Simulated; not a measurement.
# The hydrogen on a lattice site H_F in MgF2 (P4_2/mnm) at charge −1, part 3 of 3

Aim: the structure, spin and electronic states of H_F in MgF2 (P4_2/mnm) with charge −1. The model is a cell of 72 host atoms with 1 F taken out and 1 H put in.

Plane-wave PAW DFT, PBEsol and r2SCAN; relaxation and single points of a defect supercell at fixed charge in a uniform background.

So far. Step 3 (Levels and charges at this geometry): Under PBEsol at the first k-point of a 2×2×2 shifted mesh, the highest filled state is spin up, spread over 69 of 72 atoms, and the lowest empty one, 0.07 eV above it, is spin down, spread over 69 of 72 atoms.

## 4. Single point on the relaxed structure, r2SCAN

Level of this step: plane-wave PAW DFT, r2SCAN; single point of a charged defect supercell on the structure relaxed with PBEsol; PAW set soft_1.

r2SCAN on the same structure is run to see how far the result rests on the functional, though not on the errors that semilocal functionals share; the sampling changes too, to one point at (¼, ¼, ¼), so differences hold both changes. This run also reports how far each state near the gap is spread, and the spin density at the nuclei.

The sampling is now one point at (¼, ¼, ¼).

qm1_M1.r2scan/input.yaml

```yaml
crystal:
  checkpoint: "../qm1_M1.relax.run"
  host: checkpoint
total_charge: -1
basis:
  ecutwfc: 500
  xc_grid: 2
hamiltonian:
  xc: r2scan
  pseudopotentials: { kind: paw, paw: { folder: soft_1 } }
kpoints:
  mp_grid: { grid: [1, 1, 1], shift: [0.25, 0.25, 0.25] }
magnetization:
  spin_polarized: true
  initial_magnetization: 1
  spin_locking: { lock_magnetization: hard }
scf:
  occupations: { method: fermi_dirac, width: 0.01 }
  max_iter: 60
output:
  forces: true
  eigenvalues: true
  charged_corrections:
    epsilon: [2.03, 2.03, 2.06]
    static_epsilon: [5.73, 5.73, 4.84]
    defect_position: [0.401731, 0.598269, 0.5]
  eigenstates: { localisation: true }
  populations: true
  efg: {}
  band_densities: [{ bands: [v1, v1] }, { bands: [c1, c1] }]
  write_density: true
  write_potential: true
  volumetric_format: npy
  elf: true
checkpoint:
  write: "../qm1_M1.r2scan.run"
  compress: false
  write_wavefunctions: false
  write_every: 100000
```

Launch:

```
$ dft run input.yaml --threads 4 --pin off --max-ram 7536MiB --backend cpu --events-out ev --progress --plain --runs-dir out
```

Numbers of over 12 decimals in the logs are rounded to 6 here.

The log of the run:

```text
[...]
Warning: This run holds its total moment fixed (magnetization.spin_locking.lock_magnetization: hard) and mixes its density by anderson or broyden (scf.mixing.algorithm, typed or taken by auto). [...]
[...]
Crystal: 72 atoms, lattice volume = 791.292 Å³
Basis set: ecut = 500 eV, 20053 PW (Γ), exchange–correlation on 144×144×144 points (8 copies of the dense FFT grid, shifted against one another)
Bands: 358, of which v1, the nominal top of the filled ones, is band 286 counted from 1 (285 counted from 0)
Symmetry: 1 space group operations
[...]
k-points: 1
[...]
Starting moments: Σ|m| = 1 μB on 72 of 72 sites
[...]
--- Löwdin populations: 72 sites ---
  site symbol       q [e]    m [muB]
     0     Mg      8.3550     0.0383
     1     Mg      8.3565     0.0397
  [... 22 atoms left out ...]
    24     Mg      8.3614     0.0103
  [... 1 atom left out ...]
    26      F      7.8009     0.0035
    27      H      1.7087     0.0105
    28      F      7.8008     0.0034
  [... 3 atoms left out ...]
    32      F      7.8008     0.0034
  [... 1 atom left out ...]
    34      F      7.8009     0.0035
  [... 12 atoms left out ...]
    47      F      7.8012     0.0032
  [... 13 atoms left out ...]
    61     Mg      8.3631     0.0138
  [... 2 atoms left out ...]
    64      F      7.8014     0.0036
  [... 2 atoms left out ...]
    67     Mg      8.3631     0.0138
  [... 4 atoms left out ...]
  spilling = 0.003860 (of n_electrons = 571.000000)
--- Band densities, each state counted as filled ---
  window                                       electrons  max residual (eV)  cut levels
  bands: [v1, v1]                    1.000000 + 1.000000             1.7e-4           0
  bands: [c1, c1]                    1.000000 + 1.000000             2.0e-4           0
[key lines of the parts left out:]
SCF converged after 16 iterations
Magnetization: 1.0000 μB (286.0000 up, 285.0000 down)
Free energy (F): -84432.114432 eV
Fermi energy:    10.153463 (↑ 10.633992, ↓ 6.709849) eV
```

Elapsed: 3.6 min, on 4 threads of Arm Neoverse N1, shared host; peak memory 3.7 GiB.

Under r2SCAN at one point at (¼, ¼, ¼) the largest force component on this structure is 0.02 eV/Å.

Under r2SCAN at one point at (¼, ¼, ¼), the highest filled state is spin up, spread over 69 of 72 atoms, and the lowest empty one, 0.06 eV above it, is spin down, spread over 69 of 72 atoms.

The atoms' spheres hold 0.24 of the 1 μB, none over 0.01 μB.

Isotropic hyperfine couplings from the contact spin densities (Fermi contact term with core polarisation, no dipolar part), the largest:

| atom | isotope | distance from the centre (Å) | contact spin density (e/Å³) | A (MHz) |
| --- | --- | --- | --- | --- |
| F40 | 19F | 7.24 | 0.611 | 380.9 |
| F52 | 19F | 7.23 | 0.611 | 380.7 |
| F5 | 19F | 6.61 | 0.593 | 369.5 |
| F57 | 19F | 6.60 | 0.592 | 369.2 |
| F39 | 19F | 6.60 | 0.586 | 365.4 |

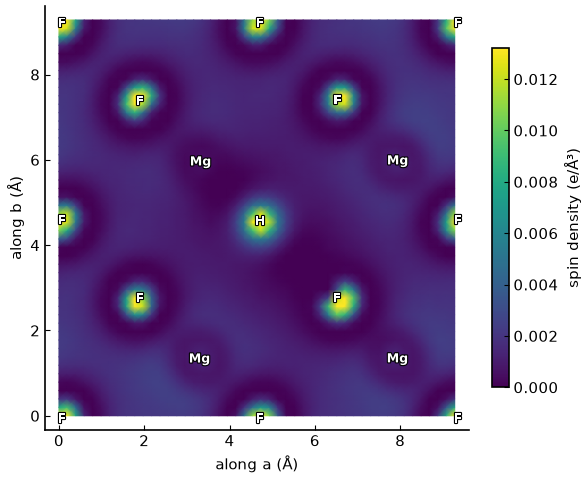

Spin density in the ab plane at fractional z = 0.500, through the centre, with atoms of Mg and F and H within 0.45 Å of it.

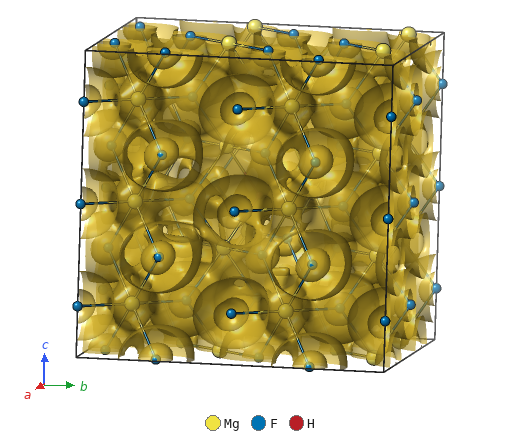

Surface of spin density = 0.0013 e/Å³, which holds about 70 % of the integral of its size. Bonds to atoms that aren't drawn are left out.

From the caveats of place-levels on the PBEsol run of this state at a 2×2×2 shifted mesh, each cut to its opening words:

- charge −1 (1 μB): it parts from the run at its places by a charge that spreads by about 3.4 Å along one vector (1.6 Å or more is wide), by its potential at epsilon [2.03, 2.03, [...]
- charge −1 (1 μB): a band-filling correction moves a carrier to the host's band edge, which changes its energy by -0.841 eV
- charge −1 (1 μB): its alignment with the host at atomic sites is doubtful: the mean over the far sites moves by -0.0749 eV from their farther parts to their nearer, more than [...]

## 5. What came out

```json
{"charge": "−1", "total moment": "1.00 μB, locked in the input", "energy gained in the first finished relaxation of this state as set up": "0.71 eV, from the randomly displaced start", "largest displacement from the ideal sites (PBEsol)": "0.03 Å", "neighbours of H28 (PBEsol)": "Mg 1.97, Mg 1.97, Mg 1.97, F 2.56, F 2.81, F 2.81, F 2.81, F 2.81, F 2.81, F 2.81, F 2.81, F 2.81 Å", "move of H28 off its site": "0.01 Å", "highest filled state at the first k-point (PBEsol, 2×2×2 shifted mesh)": "spin up, spread over 69 of 72 atoms", "lowest empty state at the first k-point (PBEsol, 2×2×2 shifted mesh)": "0.07 eV above it, spin down, spread over 69 of 72 atoms", "highest filled state at the first k-point (r2SCAN, one point at (¼, ¼, ¼))": "spin up, spread over 69 of 72 atoms", "lowest empty state at the first k-point (r2SCAN, one point at (¼, ¼, ¼))": "0.06 eV above it, spin down, spread over 69 of 72 atoms"}
```

**Reading.** At charge −1 the cell relaxes by 0.71 eV from its start (a figure that depends in part on that start) in its first finished relaxation; after the last one (PBEsol) atoms stand up to 0.03 Å from the ideal sites; at the first k-point (PBEsol, 2×2×2 shifted mesh) the highest filled state is spread over 69 of 72 atoms and the lowest empty one lies 0.07 eV above it. place-levels (PBEsol) holds charge −1 at 1 μB, and puts (0/−1) at 6.93 eV (with band filling) above the valence top, with a gap of 6.89 eV. The energy fell by 0.715 eV from the randomly displaced start; against the sites as typed, Mg25 ends farthest off, by 0.03 Å, once the mean shift is taken out. Against a neutral run at the same places, place-levels reads the difference in charge as wide (3.41 Å where it is widest against the cell, wide from 1.59 Å); the carrier so read can be that of either run. Under PBEsol at a 2×2×2 shifted mesh, the place-levels run that reads this state adds a band-filling term of -0.84 eV, which it does where it finds carriers beyond a band edge of the host. Under PBEsol the spin or a carrier reads as spread out; as far as it is, those hyperfine couplings shrink as the cell grows and aren't those of a centre alone. Under r2SCAN at one point at (¼, ¼, ¼), the place-levels run that reads this state adds a band-filling term of -0.84 eV, which it does where it finds carriers beyond a band edge of the host. Under r2SCAN the spin or a carrier reads as spread out; as far as it is, those hyperfine couplings shrink as the cell grows and aren't those of a centre alone. What this leaves open (PBEsol results): PBEsol makes the gap too small and tends to spread out bound carriers.

[Logs are printed without paths, hosts, clocks, repeated set-up lines and the standing remarks that a program may print on its own settings, such as how far it seeks lower states.]

[Hosts, paths, dates, database ids (printed as entryN), source tags and the programs' standing remarks are cut or masked in the printed files.]

[A defect's name tells the site on which it was built; relaxed atoms can leave that site.]

[For some hosts the program warned that the k-mesh of the response run may be too coarse for force constants and the static dielectric constant; such warnings are not shown here.]
